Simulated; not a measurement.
## C24H20Ge: molecular dynamics (part 1 of 3)

The run: molecular dynamics of C24H20Ge (tetraphenylgermane). Method and program: RKS r2SCAN-d4/def2-SVP.

The geometry comes from this level: PBE-D4/def2-SVP. Figures and captions count atoms from 1; the log counts them from 0 in places.

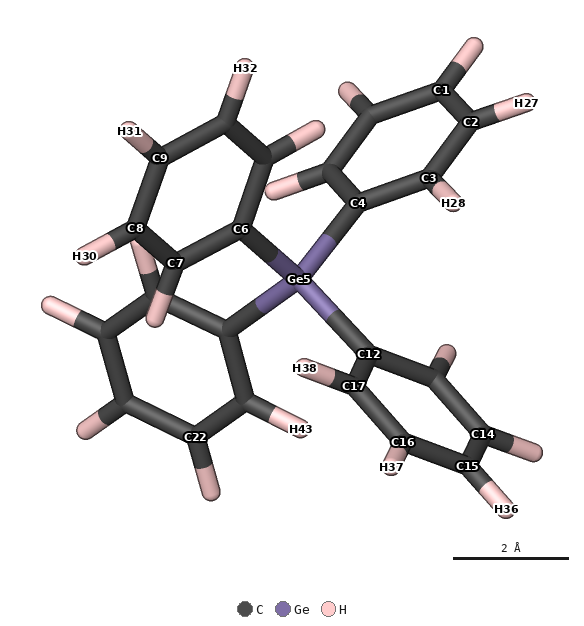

Fig. 1: The input geometry (stick view, seen on its broad side; atoms are numbered from 1 in the order of the input). Sticks mark near contacts.

**Input**
```yaml
crystal:
  periodic: [false, false, false]
  atoms:
    - {symbol: C, position_ang: [-1.585733, -3.615391, 2.712786]}
    - {symbol: C, position_ang: [-2.499238, -2.751123, 2.088417]}
    - {symbol: C, position_ang: [-2.033161, -1.702359, 1.278866]}
    - {symbol: C, position_ang: [-0.649404, -1.502146, 1.084569]}
    - {symbol: Ge, position_ang: [-0.000352, -0.000088, 0.000434]}
    - {symbol: C, position_ang: [0.047193, 1.631841, 1.090038]}
    - {symbol: C, position_ang: [0.881002, 2.712217, 0.729280]}
    - {symbol: C, position_ang: [0.886177, 3.896920, 1.483597]}
    - {symbol: C, position_ang: [0.057801, 4.015122, 2.611022]}
    - {symbol: C, position_ang: [-0.772721, 2.945695, 2.982960]}
    - {symbol: C, position_ang: [-0.775893, 1.762175, 2.227873]}
    - {symbol: C, position_ang: [-1.210259, 0.255070, -1.524057]}
    - {symbol: C, position_ang: [-1.783057, -0.855989, -2.179843]}
    - {symbol: C, position_ang: [-2.615283, -0.678467, -3.297160]}
    - {symbol: C, position_ang: [-2.887108, 0.614626, -3.771809]}
    - {symbol: C, position_ang: [-2.326808, 1.728252, -3.125506]}
    - {symbol: C, position_ang: [-1.495782, 1.548536, -2.008354]}
    - {symbol: C, position_ang: [1.811318, -0.385392, -0.649510]}
    - {symbol: C, position_ang: [2.934282, -0.153666, 0.173814]}
    - {symbol: C, position_ang: [4.228251, -0.466853, -0.273518]}
    - {symbol: C, position_ang: [4.415658, -1.013743, -1.553004]}
    - {symbol: C, position_ang: [3.306953, -1.245440, -2.383013]}
    - {symbol: C, position_ang: [2.014452, -0.931188, -1.934027]}
    - {symbol: C, position_ang: [0.256908, -2.380429, 1.714134]}
    - {symbol: C, position_ang: [-0.206778, -3.429169, 2.524100]}
    - {symbol: H, position_ang: [-1.950001, -4.439156, 3.346160]}
    - {symbol: H, position_ang: [-3.581651, -2.897322, 2.229486]}
    - {symbol: H, position_ang: [-2.759544, -1.037283, 0.783598]}
    - {symbol: H, position_ang: [1.543967, 2.626015, -0.147232]}
    - {symbol: H, position_ang: [1.542711, 4.731567, 1.191666]}
    - {symbol: H, position_ang: [0.062870, 4.942532, 3.204597]}
    - {symbol: H, position_ang: [-1.419994, 3.033093, 3.869658]}
    - {symbol: H, position_ang: [-1.424620, 0.925161, 2.533420]}
    - {symbol: H, position_ang: [-1.585580, -1.875043, -1.808679]}
    - {symbol: H, position_ang: [-3.057217, -1.554033, -3.798124]}
    - {symbol: H, position_ang: [-3.540817, 0.755161, -4.646656]}
    - {symbol: H, position_ang: [-2.542079, 2.744202, -3.492033]}
    - {symbol: H, position_ang: [-1.067830, 2.429535, -1.502855]}
    - {symbol: H, position_ang: [2.799883, 0.286680, 1.175439]}
    - {symbol: H, position_ang: [5.095773, -0.278590, 0.378290]}
    - {symbol: H, position_ang: [5.429866, -1.257623, -1.905634]}
    - {symbol: H, position_ang: [3.450802, -1.669558, -3.389136]}
    - {symbol: H, position_ang: [1.151752, -1.107547, -2.596949]}
    - {symbol: H, position_ang: [1.340920, -2.248532, 1.564592]}
    - {symbol: H, position_ang: [0.512400, -4.108274, 3.008296]}
basis:
  gaussian: {orbitals: def2-SVP, fitting: {mean_field: def2-universal-jkfit}}
hamiltonian: {xc: {name: r2SCAN}, dispersion: d4}
md: {timestep: 0.5 fs, n_steps: 15, ensemble: nvt_nose_hoover, temperature: 1500, initial_velocities: maxwell_boltzmann, seed: 114}
scf: {omitted_lower_state_checks: [starts]}
```

Machine: 2 CPU threads, shared host.

Command:
```bash
dft run in.yaml --threads 2 --pin off --events-out ev --progress --plain --max-ram 32768MiB --backend cuda --devices 0, --max-vram 18GiB
```

**What the program printed**
```
Functional definition: r2SCAN
  name "r2SCAN"
  cite "Furness, Kaplan, Ning, Perdew & Sun, J. Phys. Chem. Lett. 11, 8208 (2020) doi:10.1021/acs.jpclett.0c02405"
  cite "Furness, Kaplan, Ning, Perdew & Sun, J. Phys. Chem. Lett. 11, 9248 (2020) doi:10.1021/acs.jpclett.0c03077"
  parent r2scan
  parameter k0 = 0.174
  parameter k1 = 0.065
  parameter a1 = 4.9479
  exchange = r2scan_x(k0 = k0, k1 = k1, a1 = a1)
  correlation = r2scan_c
these checks for a lower state are left out or cut short: starts
2426 factors; integrals over basis functions are off by at most 2.2e-1 eV
mean field evaluation 1: about -81661.1847 eV, gradient 1.1e2 eV
mean field evaluation 2: about -81643.1214 eV, gradient 1.4e2 eV
mean field evaluation 4: about -81691.6954 eV, gradient 1.5e1 eV
mean field evaluation 8: about -81692.3899 eV, gradient 4.8e-1 eV
mean field evaluation 16: about -81692.3904 eV, gradient 3.6e-4 eV
mean field -81692.39038591 eV, -3002.1399735912 hartree, gradient 2.8e-5 eV, S^2 0.000000; 0 other end points of the search recorded, 0 dependent functions left out
the calculation of the forces begins
reference -81692.39040898 eV, -3002.1399744388 hartree; 98, 98 occupied and 370, 370 virtual orbitals, 2426 factors
md step     0: t =     0.00 fs  T =  1500.0 K  F+E_penalty+E_count = -81692.96337318 eV  E_kin = 8.337270 eV  conserved = -81684.62610325 eV  (30 SCF iters)
these checks for a lower state are left out or cut short: starts, cluster_reference, orbital_swaps, neighbouring_geometries, increment
2426 factors; integrals over basis functions are off by at most 2.3e-1 eV
mean field -81692.23871930 eV, -3002.1343999459 hartree, gradient 2.2e-5 eV, S^2 0.000000; 0 other end points of the search recorded, 0 dependent functions left out
[... from here on the field's lines of each further geometry are left out, up to the last ...]
md step     1: t =     0.50 fs  T =  1473.0 K  F+E_penalty+E_count = -81692.81161157 eV  E_kin = 8.187285 eV  conserved = -81684.62432735 eV  (33 SCF iters, 3 dispersion substeps)
md step     2: t =     1.00 fs  T =  1395.4 K  F+E_penalty+E_count = -81692.37369093 eV  E_kin = 7.755807 eV  conserved = -81684.61789444 eV  (33 SCF iters, 3 dispersion substeps)
md step     3: t =     1.50 fs  T =  1285.4 K  F+E_penalty+E_count = -81691.75267004 eV  E_kin = 7.144483 eV  conserved = -81684.60823335 eV  (33 SCF iters, 3 dispersion substeps)
md step     4: t =     2.00 fs  T =  1169.5 K  F+E_penalty+E_count = -81691.09929104 eV  E_kin = 6.500268 eV  conserved = -81684.59915092 eV  (33 SCF iters, 3 dispersion substeps)
md step     5: t =     2.50 fs  T =  1072.0 K  F+E_penalty+E_count = -81690.55330431 eV  E_kin = 5.958508 eV  conserved = -81684.59506635 eV  (33 SCF iters, 3 dispersion substeps)
md step     6: t =     3.00 fs  T =  1004.3 K  F+E_penalty+E_count = -81690.17865696 eV  E_kin = 5.581874 eV  conserved = -81684.59726616 eV  (33 SCF iters, 3 dispersion substeps)
md step     7: t =     3.50 fs  T =   961.2 K  F+E_penalty+E_count = -81689.94430513 eV  E_kin = 5.342250 eV  conserved = -81684.60283009 eV  (33 SCF iters, 3 dispersion substeps)
md step     8: t =     4.00 fs  T =   928.1 K  F+E_penalty+E_count = -81689.76532005 eV  E_kin = 5.158738 eV  conserved = -81684.60773217 eV  (33 SCF iters, 3 dispersion substeps)
md step     9: t =     4.50 fs  T =   891.3 K  F+E_penalty+E_count = -81689.56231890 eV  E_kin = 4.953964 eV  conserved = -81684.60996183 eV  (33 SCF iters, 3 dispersion substeps)
md step    10: t =     5.00 fs  T =   843.2 K  F+E_penalty+E_count = -81689.29435942 eV  E_kin = 4.686708 eV  conserved = -81684.60979319 eV  (33 SCF iters, 3 dispersion substeps)
md step    11: t =     5.50 fs  T =   783.1 K  F+E_penalty+E_count = -81688.95843879 eV  E_kin = 4.352793 eV  conserved = -81684.60838660 eV  (33 SCF iters, 3 dispersion substeps)
md step    12: t =     6.00 fs  T =   714.4 K  F+E_penalty+E_count = -81688.57419472 eV  E_kin = 3.971019 eV  conserved = -81684.60656815 eV  (33 SCF iters, 3 dispersion substeps)
md step    13: t =     6.50 fs  T =   642.6 K  F+E_penalty+E_count = -81688.17197573 eV  E_kin = 3.571694 eV  conserved = -81684.60436405 eV  (33 SCF iters, 3 dispersion substeps)
md step    14: t =     7.00 fs  T =   574.9 K  F+E_penalty+E_count = -81687.79174677 eV  E_kin = 3.195338 eV  conserved = -81684.60120623 eV  (34 SCF iters, 3 dispersion substeps)
the calculation of the forces begins
reference -81686.91774487 eV, -3001.9388577423 hartree; 98, 98 occupied and 370, 370 virtual orbitals, 2426 factors
these checks for a lower state are left out or cut short: starts
2426 factors; integrals over basis functions are off by at most 2.5e-1 eV
mean field -81686.91772193 eV, -3001.9388568993 hartree, gradient 2.1e-5 eV, S^2 0.000000; 0 other end points of the search recorded, 0 dependent functions left out
the calculation of the forces begins
reference -81686.91774487 eV, -3001.9388577423 hartree; 98, 98 occupied and 370, 370 virtual orbitals, 2426 factors
md step    15: t =     7.50 fs  T =   521.5 K  F+E_penalty+E_count = -81687.48964242 eV  E_kin = 2.898373 eV  conserved = -81684.59680456 eV  (15 SCF iters, 3 dispersion substeps)
```

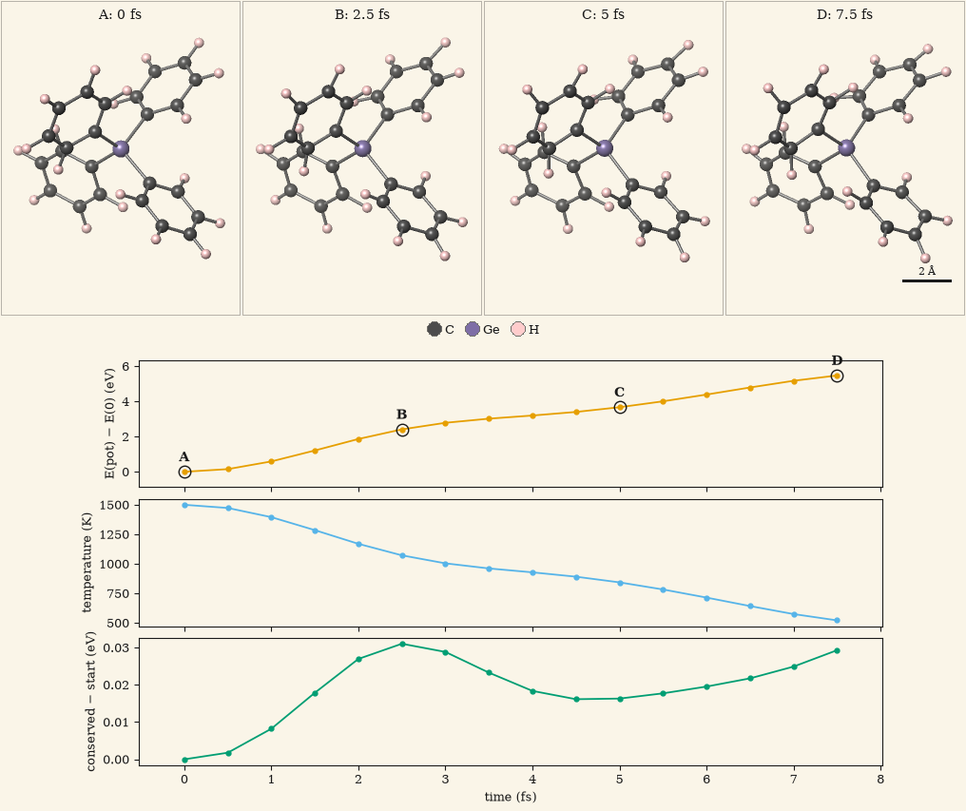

Fig. 2: Frames of the molecular dynamics (ball-and-stick, seen at a tilt) above the curves, on which the letters mark them. The trajectory kept here has 16 frames over 7.5 fs. The temperature starts at 1500 K, ranges from 521 to 1500 K and averages 737 K over the second half. The potential energy ends 5.474 eV above its first value. The conserved quantity stays within 0.031 eV. After an unweighted best fit of the last frame on the first, the root-mean-square displacement is 0.20 Å, and H31 has moved furthest (0.57 Å).

```
Total energy: -81687.48966536 eV, -3001.9598754327 hartree
Atom 0 at    -1.615254    -3.588118     2.639122 Å, force     0.877702     2.853190    -1.532773 eV/Å
Atom 1 at    -2.510431    -2.679012     2.074109 Å, force    -0.622650    -0.806994    -0.145604 eV/Å
Atom 2 at    -1.923673    -1.671489     1.289698 Å, force    -1.668024     1.757020    -1.017918 eV/Å
Atom 3 at    -0.489774    -1.480728     1.076372 Å, force    -3.823639    -1.265651     1.103481 eV/Å
Atom 4 at    -0.053041    -0.007697     0.034174 Å, force     2.195898     1.695920    -1.291269 eV/Å
Atom 5 at     0.122363     1.593131     1.195141 Å, force    -1.653436    -0.316085    -0.454587 eV/Å
Atom 6 at     0.967199     2.611593     0.686092 Å, force    -3.069596     1.841170     0.538440 eV/Å
Atom 7 at     0.793848     3.886724     1.419382 Å, force     0.898489    -1.209755     0.084613 eV/Å
Atom 8 at     0.056268     3.970092     2.633667 Å, force     1.077494    -0.508332     1.299873 eV/Å
Atom 9 at    -0.755511     2.907427     3.031898 Å, force    -0.444791     1.404879     0.331132 eV/Å
Atom 10 at    -0.827990     1.829555     2.283631 Å, force     0.571433    -5.901832    -2.830639 eV/Å
Atom 11 at    -1.141669     0.247674    -1.624802 Å, force    -0.910645     1.841844     0.147087 eV/Å
Atom 12 at    -1.731519    -0.897589    -2.206822 Å, force    -2.098099     4.537575    -1.913799 eV/Å
Atom 13 at    -2.730458    -0.687627    -3.282220 Å, force     2.593863    -0.939018     1.750343 eV/Å
Atom 14 at    -2.880466     0.574233    -3.795573 Å, force     0.441422     2.673545    -0.371792 eV/Å
Atom 15 at    -2.381143     1.806546    -3.169564 Å, force     1.036196    -4.095620     0.389039 eV/Å
Atom 16 at    -1.501781     1.632508    -2.091734 Å, force    -0.500584     0.472493     2.422106 eV/Å
Atom 17 at     1.828990    -0.313663    -0.631951 Å, force    -1.929764    -1.849801    -2.861132 eV/Å
Atom 18 at     2.962668    -0.076731     0.112608 Å, force     0.095461    -1.488550     1.191057 eV/Å
Atom 19 at     4.249634    -0.492580    -0.337081 Å, force    -1.567227     1.767501     3.579105 eV/Å
Atom 20 at     4.491485    -0.973113    -1.544071 Å, force     0.331110    -1.529729    -4.024346 eV/Å
Atom 21 at     3.342654    -1.298097    -2.335390 Å, force    -1.159854     0.902296    -0.523027 eV/Å
Atom 22 at     1.964584    -1.041909    -1.922328 Å, force     4.821288     1.528607     2.513415 eV/Å
Atom 23 at     0.328998    -2.365408     1.759140 Å, force     0.878706     0.725545     0.481585 eV/Å
Atom 24 at    -0.236232    -3.371078     2.523783 Å, force     0.256033    -2.968891     0.780709 eV/Å
Atom 25 at    -2.176659    -4.311175     3.088664 Å, force    -0.371353    -3.033639     1.937948 eV/Å
Atom 26 at    -3.641194    -3.027284     2.254414 Å, force     2.204036     1.734003    -0.837507 eV/Å
Atom 27 at    -2.699499    -0.926208     0.827749 Å, force     1.599782    -1.092279     0.418734 eV/Å
Atom 28 at     1.238667     2.504037    -0.429154 Å, force     0.552424     0.442520     1.897048 eV/Å
Atom 29 at     1.360283     4.765172     1.113922 Å, force     0.245008     0.161269    -0.083320 eV/Å
Atom 30 at     0.277995     4.518871     3.588047 Å, force     0.073183     1.270461    -1.599361 eV/Å
Atom 31 at    -1.451080     2.758374     3.831759 Å, force    -0.132199     1.379654     1.439653 eV/Å
Atom 32 at    -1.555148     0.969949     2.659851 Å, force     1.536573     1.442233    -1.175436 eV/Å
Atom 33 at    -1.532149    -1.796939    -1.751226 Å, force     0.313501    -2.730029     0.835907 eV/Å
Atom 34 at    -3.210354    -1.567968    -3.706883 Å, force    -0.072561    -0.039555    -0.309989 eV/Å
Atom 35 at    -3.269093     0.770287    -4.802880 Å, force    -0.829774    -0.463329     0.218565 eV/Å
Atom 36 at    -2.640438     2.733793    -3.612157 Å, force    -0.254402     1.208820    -0.300735 eV/Å
Atom 37 at    -1.336753     2.624803    -1.372967 Å, force     0.269850    -2.716075    -1.850150 eV/Å
Atom 38 at     2.738202     0.023138     1.213404 Å, force     0.791432     0.828007    -0.874908 eV/Å
Atom 39 at     4.997448    -0.422183     0.408962 Å, force     1.336375     0.271421     0.756546 eV/Å
Atom 40 at     5.562595    -1.143010    -1.929907 Å, force    -1.651869     0.050143     0.518161 eV/Å
Atom 41 at     3.513759    -1.585794    -3.394619 Å, force    -0.149311    -0.399188     0.538856 eV/Å
Atom 42 at     1.226644    -1.433080    -2.562716 Å, force    -1.564008    -0.077774    -0.713922 eV/Å
Atom 43 at     1.413722    -2.156122     1.837409 Å, force    -0.268008    -0.487533    -0.450931 eV/Å
Atom 44 at     0.405196    -4.217930     2.909286 Å, force    -0.255466     1.129544    -0.010260 eV/Å
Dipole moment:    -0.266247    -0.153928     0.060069 e Å
Checks for a lower state left out: starts
```

The run behind this (45 atoms in its input) needed 2.3 min of wall time on one NVIDIA H100 GPU, with 2 threads of AMD EPYC 7R13. The machine and GPU were shared with other jobs. The program was a development build.
